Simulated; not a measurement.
**SiPH₃ (triplet): one geometry, many settings**

What do other methods and options give for SiPH₃ (triplet) at this geometry, and how long do they take?

Computed with an electronic-structure code, Gaussian basis. Level: the settings change from run to run.

17 further runs of the same task are left out: 8 that didn't finish, 9 set aside as unsound or not needed. Runs told in other sessions of the task aren't counted.

## Step 1: What is computed

The geometry is a PBE0/def2-TZVP stationary point (not a proven minimum).

5 atoms, charge 0, spin multiplicity 3.

Atoms are counted from 1 here; the program's logs count them from 0.

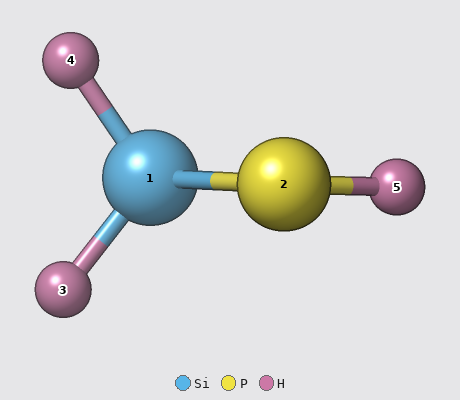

The geometry (silicon blue, phosphorus yellow, hydrogen pink); atoms are numbered from 1 in the order of the file.

## Step 2: MRCISD+Q(relaxed)(8,7)/6-31G

in.yaml

```yaml
crystal:
  periodic: [false, false, false]
  atoms:
    - {symbol: Si, position_ang: [-0.115193, 0.000000, 1.136422]}
    - {symbol: P, position_ang: [0.110612, 0.000000, -1.097420]}
    - {symbol: H, position_ang: [0.548626, -1.206414, 1.714912]}
    - {symbol: H, position_ang: [0.548640, 1.206407, 1.714913]}
    - {symbol: H, position_ang: [-1.286574, 0.000008, -1.371929]}
basis:
  gaussian: {orbitals: 6-31G}
magnetization: {spin_polarized: false, initial_magnetization: 2}
correlation: {method: fic_mrcisd_q_relaxed, electrons: valence, active_space: {window: {electrons: 8, orbitals: 7}}}
accuracy: high
```

Launch:

```bash
$ dft run in.yaml --threads 1 --pin off --events-out ev --progress --plain --max-ram 2393MiB
```

Output, shortened:

```text
Functional definition: HF
  name "HF"
  cite "Fock, Z. Phys. 61, 126 (1930) doi:10.1007/BF01340294"
  parent pbe
[...]
723 factors; integrals over basis functions are off by at most 3.8e-9 eV
[...]
mean field -17177.09325294 eV, -631.2465339937 hartree, gradient 2.3e-8 eV, S^2 2.000000; 0 other end points of the search recorded, 0 dependent functions left out
reference -17177.09325294 eV, -631.2465339937 hartree; 17, 15 occupied and 15, 17 virtual orbitals, 723 factors
state -17178.06043877 eV, -631.2820774172 hartree
contracted CI cycle   1: correlation -0.00000000 eV, -0.0000000000 hartree, residual 9.57e0 eV
contracted CI cycle   2: correlation -2.04636536 eV, -0.0752025399 hartree, residual 1.98e0 eV
contracted CI cycle   3: correlation -2.14260091 eV, -0.0787391313 hartree, residual 6.68e-1 eV
contracted CI cycle   4: correlation -2.15316977 eV, -0.0791275297 hartree, residual 2.33e-1 eV
contracted CI cycle   5: correlation -2.15452654 eV, -0.0791773900 hartree, residual 7.85e-2 eV
contracted CI cycle   6: correlation -2.15469339 eV, -0.0791835217 hartree, residual 3.36e-2 eV
contracted CI cycle   7: correlation -2.15472727 eV, -0.0791847667 hartree, residual 1.55e-2 eV
contracted CI cycle   8: correlation -2.15473408 eV, -0.0791850168 hartree, residual 6.68e-3 eV
contracted CI cycle   9: correlation -2.15473539 eV, -0.0791850649 hartree, residual 3.00e-3 eV
contracted CI cycle  10: correlation -2.15473563 eV, -0.0791850737 hartree, residual 1.32e-3 eV
contracted CI cycle  11: correlation -2.15473568 eV, -0.0791850756 hartree, residual 5.77e-4 eV
contracted CI cycle  12: correlation -2.15473569 eV, -0.0791850759 hartree, residual 2.38e-4 eV
contracted CI cycle  13: correlation -2.15473569 eV, -0.0791850760 hartree, residual 9.37e-5 eV
contracted CI cycle  14: correlation -2.15473569 eV, -0.0791850760 hartree, residual 3.56e-5 eV
contracted CI cycle  15: correlation -2.15473569 eV, -0.0791850760 hartree, residual 1.31e-5 eV
contracted CI cycle  16: correlation -2.15473569 eV, -0.0791850760 hartree, residual 4.56e-6 eV
contracted CI cycle  17: correlation -2.15473569 eV, -0.0791850760 hartree, residual 1.69e-6 eV
state -17178.06043877 eV, -631.2820774172 hartree; corrected -17180.34521752 eV, -631.3660414876 hartree
Total energy: -17180.34521752 eV, -631.3660414876 hartree
```

It took 3.3 s on 1 thread of Arm Neoverse V2, shared host.

From the report: 600 determinants; active occupations 1.99, 1.97, 1.97, 1.00, 1.00, 0.04, 0.03.

## Step 3: CCSD(T) on UHF/cc-pVDZ

Edit in.yaml of step 2 so:

```diff
@@ -9,5 +9,5 @@
 basis:
-  gaussian: {orbitals: 6-31G}
-magnetization: {spin_polarized: false, initial_magnetization: 2}
-correlation: {method: fic_mrcisd_q_relaxed, electrons: valence, active_space: {window: {electrons: 8, orbitals: 7}}}
+  gaussian: {orbitals: cc-pVDZ, fitting: {mean_field: def2-universal-jkfit}}
+magnetization: {spin_polarized: true, initial_magnetization: 2}
+correlation: {method: ccsd_t, electrons: outside_noble_gas, diis_vectors: 1}
 accuracy: high
```

The command is unchanged.

Output, shortened:

```text
Functional definition: HF
  name "HF"
  cite "Fock, Z. Phys. 61, 126 (1930) doi:10.1007/BF01340294"
  parent pbe
[...]
310 factors; integrals over basis functions are off by at most 4.0e-1 eV
[...]
mean field -17180.15456510 eV, -631.3590351404 hartree, gradient 2.4e-8 eV, S^2 2.017351; 1 other end points of the search recorded, 0 dependent functions left out
determinant -17180.15456510 eV, -631.3590351404 hartree, with singles and doubles -17186.30707419 eV, -631.5851356792 hartree
determinant -17177.80501009 eV, -631.2726905865 hartree, with singles and doubles -17183.93519699 eV, -631.4979707999 hartree
10 core orbitals not correlated: weight in the atoms' cores, before any rotation towards them, 1.000 or more for the frozen orbitals, at most 0.000 for the correlated occupied ones
reference -17180.15456510 eV, -631.3590351404 hartree; 7, 5 occupied and 34, 36 virtual orbitals, 310 factors
second order -5.01048886 eV of doubles, -0.00000000 eV of singles
cycle   1  -6.15257875 eV  change   -7.0e-5 eV  update   8.1e-4
[...]
cycle  24  -6.15279856 eV  change   2.3e-10 eV  update   1.5e-9
perturbative correction -0.17358599 eV, -0.0063791675 hartree
Total energy: -17186.48094965 eV, -631.5915254846 hartree
```

It took 1.8 s on 1 thread of Arm Neoverse V2, shared host.

From the report: ⟨S²⟩ of the determinant 2.017 (pure triplet: 2.00); correlation -6.3264 eV; T1 0.018; largest double amplitude 0.05.

## Step 4: MP2 on ROHF/cc-pVDZ

Edit in.yaml of step 3 so:

```diff
@@ -9,5 +9,5 @@
 basis:
-  gaussian: {orbitals: cc-pVDZ, fitting: {mean_field: def2-universal-jkfit}}
-magnetization: {spin_polarized: true, initial_magnetization: 2}
-correlation: {method: ccsd_t, electrons: outside_noble_gas, diis_vectors: 1}
+  gaussian: {orbitals: cc-pVDZ}
+magnetization: {spin_polarized: false, initial_magnetization: 2}
+correlation: {method: mp2, electrons: outside_noble_gas}
 accuracy: high
```

Same command.

Output:

```text
Functional definition: HF
  name "HF"
  cite "Fock, Z. Phys. 61, 126 (1930) doi:10.1007/BF01340294"
  parent pbe
  exchange = exact_x
  correlation = 0
1130 factors; integrals over basis functions are off by at most 3.1e-9 eV
mean field evaluation 1: about -17178.9780 eV, gradient 9.9e0 eV
mean field evaluation 2: about -17179.0021 eV, gradient 9.9e0 eV
mean field evaluation 4: about -17179.9971 eV, gradient 7.9e-1 eV
mean field evaluation 8: about -17180.0066 eV, gradient 2.6e-1 eV
mean field evaluation 16: about -17180.0077 eV, gradient 3.1e-8 eV
mean field -17180.00771370 eV, -631.3536384512 hartree, gradient 3.1e-8 eV, S^2 2.000000; 0 other end points of the search recorded, 0 dependent functions left out
10 core orbitals not correlated: weight in the atoms' cores, before any rotation towards them, 1.000 or more for the frozen orbitals, at most 0.000 for the correlated occupied ones
reference -17180.00771370 eV, -631.3536384512 hartree; 7, 5 occupied and 34, 36 virtual orbitals, 1130 factors
second order -5.09071326 eV of doubles, -0.09034377 eV of singles
Total energy: -17185.18877074 eV, -631.5440387852 hartree
```

Run time: 1.1 s. Hardware: 1 thread of Arm Neoverse V2, shared host.

## Step 5: NEVPT2(6,6)/cc-pVDZ

Edit in.yaml of step 4 so:

```diff
@@ -11,3 +11,2 @@
 magnetization: {spin_polarized: false, initial_magnetization: 2}
-correlation: {method: mp2, electrons: outside_noble_gas}
-accuracy: high
+correlation: {method: sc_nevpt2, electrons: outside_noble_gas, active_space: {window: {electrons: 6, orbitals: 6}, states: [{multiplicity: 3, weights: [1, 1, 0.5, 1]}]}}
```

Same command.

Output, shortened:

```text
Functional definition: HF
  name "HF"
  cite "Fock, Z. Phys. 61, 126 (1930) doi:10.1007/BF01340294"
  parent pbe
[...]
987 factors; integrals over basis functions are off by at most 1.8e-7 eV
[...]
mean field -17180.00771366 eV, -631.3536384496 hartree, gradient 2.0e-6 eV, S^2 2.000000; 0 other end points of the search recorded, 0 dependent functions left out
reference -17180.00771366 eV, -631.3536384496 hartree; 17, 15 occupied and 34, 36 virtual orbitals, 987 factors
state -17180.54526056 eV, -631.3733929338 hartree
state -17178.07319547 eV, -631.2825462174 hartree
state -17176.03366758 eV, -631.2075949497 hartree
state -17175.89093611 eV, -631.2023496651 hartree
state -17180.54526056 eV, -631.3733929338 hartree; corrected -17185.21004998 eV, -631.5448207830 hartree
state -17178.07319547 eV, -631.2825462174 hartree; corrected -17182.77579240 eV, -631.4553634670 hartree
[...]
state -17175.72805601 eV, -631.1963639318 hartree
state -17180.57505003 eV, -631.3744876764 hartree; corrected -17185.31454239 eV, -631.5486608083 hartree
state -17177.98874146 eV, -631.2794425896 hartree; corrected -17182.91547288 eV, -631.4604966300 hartree
state -17176.07049297 eV, -631.2089482579 hartree; corrected -17181.31170564 eV, -631.4015592709 hartree
state -17175.72805601 eV, -631.1963639318 hartree; corrected -17180.90974786 eV, -631.3867875948 hartree
state -17180.57505003 eV, -631.3744876764 hartree; corrected -17185.31454239 eV, -631.5486608083 hartree
state -17177.98874146 eV, -631.2794425896 hartree; corrected -17182.91547288 eV, -631.4604966300 hartree
state -17176.07049297 eV, -631.2089482579 hartree; corrected -17181.31170564 eV, -631.4015592709 hartree
state -17175.72805601 eV, -631.1963639318 hartree; corrected -17180.90974786 eV, -631.3867875948 hartree
WARN: the results are in doubt because another end's mean lies 0.057 eV lower, and its corrected mean 0.128 eV higher
Total energy: -17182.79874741 eV, -631.4562070481 hartree
In doubt: another end's mean lies 0.057 eV lower, and its corrected mean 0.128 eV higher
```

Wall time 7 s (1 thread of Arm Neoverse V2, shared host).

From the report: 200 determinants; active occupations (of the averaged states) 1.70, 1.56, 1.56, 1.11, 0.05, 0.02. Mind the lines of doubt at the end of the log.

## Step 6: CCSDT on ROHF/6-31G

Edit in.yaml of step 5 so:

```diff
@@ -9,4 +9,6 @@
 basis:
-  gaussian: {orbitals: cc-pVDZ}
+  gaussian: {orbitals: 6-31G}
 magnetization: {spin_polarized: false, initial_magnetization: 2}
-correlation: {method: sc_nevpt2, electrons: outside_noble_gas, active_space: {window: {electrons: 6, orbitals: 6}, states: [{multiplicity: 3, weights: [1, 1, 0.5, 1]}]}}
+correlation: {method: ccsdt, electrons: outside_noble_gas}
+accuracy: high
+output: {forces: true}
```

The command is unchanged.

Output, shortened:

```text
Functional definition: HF
  name "HF"
  cite "Fock, Z. Phys. 61, 126 (1930) doi:10.1007/BF01340294"
  parent pbe
[...]
723 factors; integrals over basis functions are off by at most 3.8e-9 eV
[...]
mean field -17177.09325294 eV, -631.2465339937 hartree, gradient 2.3e-8 eV, S^2 2.000000; 1 other end points of the search recorded, 0 dependent functions left out
[...]
determinant -17177.09325294 eV, -631.2465339937 hartree, with singles and doubles -17180.27432757 eV, -631.3634363300 hartree
determinant -17174.85635534 eV, -631.1643295229 hartree, with singles and doubles -17177.96441771 eV, -631.2785487083 hartree
10 core orbitals not correlated: weight in the atoms' cores, before any rotation towards them, 1.000 or more for the frozen orbitals, at most 0.000 for the correlated occupied ones
reference -17177.09325294 eV, -631.2465339937 hartree; 7, 5 occupied and 15, 17 virtual orbitals, 723 factors
second order -2.35226790 eV of doubles, -0.03418268 eV of singles
cycle   1  -2.90920093 eV  change   -5.2e-1 eV  update   7.1e-2
[...]
cycle  24  -3.25115268 eV  change   2.0e-10 eV  update  9.2e-10
[...]
Total energy: -17180.34440562 eV, -631.3660116509 hartree
Atom 0 at    -0.115193     0.000000     1.136422 Å, force    -0.365660     0.000002     1.103016 eV/Å
Atom 1 at     0.110612     0.000000    -1.097420 Å, force     0.735325    -0.000004    -1.185196 eV/Å
Atom 2 at     0.548626    -1.206414     1.714912 Å, force     0.203871    -0.435105     0.247162 eV/Å
Atom 3 at     0.548640     1.206407     1.714913 Å, force     0.203876     0.435103     0.247163 eV/Å
Atom 4 at    -1.286574     0.000008    -1.371929 Å, force    -0.777412     0.000005    -0.412145 eV/Å
Dipole moment:    -0.196694     0.000001     0.102417 e Å
```

Run time: 17 s. Hardware: 1 thread of Arm Neoverse V2, shared host; peak memory 0.29 GiB.

From the report: correlation -3.2512 eV; T1 0.019; largest double amplitude 0.07.

## Step 7: All runs side by side

Where basis and cores are those of an earlier UCCSDT(Q)/cc-pVDZ run (-17186.5288 eV), and the records show the same count of frozen orbitals and kind of state, the miss against it is given; a blank cell means that this couldn't be shown. † marks a result that the program doubts.

```tsv
level	correlated	functions	energy (eV)	from UCCSDT(Q) (meV)	time
MRCISD+Q(relaxed)(8,7)/6-31G	valence	32	-17180.3452		3.3 s
CCSD(T) on UHF/cc-pVDZ	outside noble gas	51	-17186.4809	47.8	1.8 s
MP2 on ROHF/cc-pVDZ	outside noble gas	51	-17185.1888	1340.0	1.1 s
NEVPT2(6,6)/cc-pVDZ (mean of several states) †	outside noble gas	51	-17182.7987		7 s
CCSDT on ROHF/6-31G	outside noble gas	32	-17180.3444		17 s
```

## Step 8: Results

| quantity | value |
| --- | --- |
| runs | 5 |
| quickest | MP2 on ROHF/cc-pVDZ, 1.1 s |
| slowest | CCSDT on ROHF/6-31G, 17 s |

What this shows: Total energies in different bases, with other cores or another treatment of relativity can't be set against each other. CCSDT on ROHF/6-31G took 16 times as long as MP2 on ROHF/cc-pVDZ; the jobs differ in more than the method. Among the correlated runs with a miss given, it spans +48 to +1340 meV.
